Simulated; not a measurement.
# Nb: reflectivity from infrared to ultraviolet

Nb in the cubic space group Im3̄m; a = 3.328 Å. The program computed the response with r²SCAN, from independent transitions between the bands, on a mesh of 18 × 18 × 18 k-points. The carriers enter as a Drude term with a damping of 0.05 eV, which is set by hand.

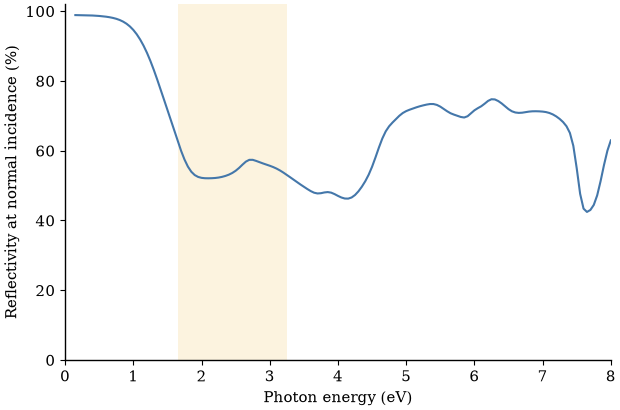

At 0.5 eV the metal reflects 99 % of the light. Within the visible range (shaded) the value runs between 52 and 63 %. The carriers alone would have a plasma energy of 9.0 eV; transitions between bands shape the curve as well.

Local fields are left out.

Run time: 19 s on 4 threads of Intel Xeon at 2.50GHz (Skylake/Cascade Lake), shared host (SCF and optical response, r2SCAN, Nb, 1 atom, k-mesh 13×13×13, cutoff 500 eV, dense mesh 18×18×18).
